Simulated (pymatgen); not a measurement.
# HgO: X-ray and neutron lines compared

HgO (space group P3₂21, No. 154), a = 3.747 Å and c = 8.899 Å (computed by DFT). The two patterns below are simulations from the same structure, for Mo Kα₁ radiation (0.7093 Å) and neutrons of 1.225 Å (without magnetic scattering). The axis Q = 4π sin θ/λ doesn’t depend on the wavelength, so lines of the same planes stand at the same place.

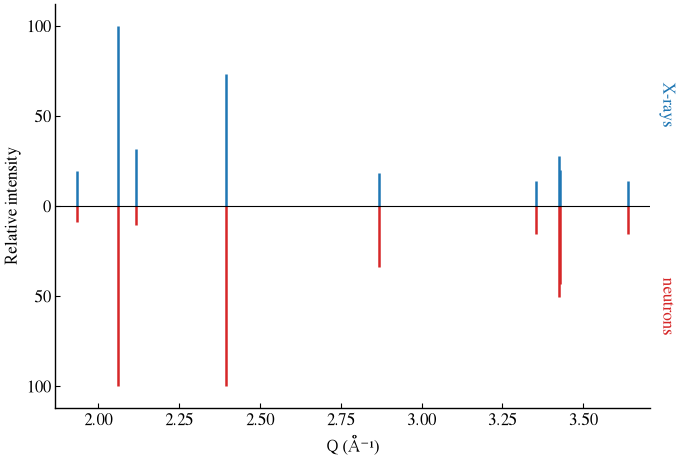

(011), at d = 3.049 Å, is the strongest line with both in the range shown. (102) goes from 73 % with X-rays to 100 % with neutrons. X-rays scatter from electrons, so Hg with 80 of them outweighs O with 8, and the atoms' scattering falls off towards high Q. Neutrons scatter from nuclei, without such a fall-off, and with scattering lengths that have nothing to do with the number of electrons: 12.7 fm for Hg and 5.8 fm for O. The X-ray pattern was computed with B factors of 0.3 to 0.5 Å², the neutron pattern with the atoms at rest. Both patterns are scaled to their strongest line in the range shown; lines under about 1 % are missing. The structure is taken as given: this run doesn't tell whether it is the form that the compound takes at room conditions.

Measured cost of the runs behind these results (pymatgen, HgO), all on 1 thread of Arm Neoverse V1, shared host:

| run | wall time |
| --- | --- |
| X-ray powder pattern | 1.5 s |
| neutron powder pattern | 1.5 s |
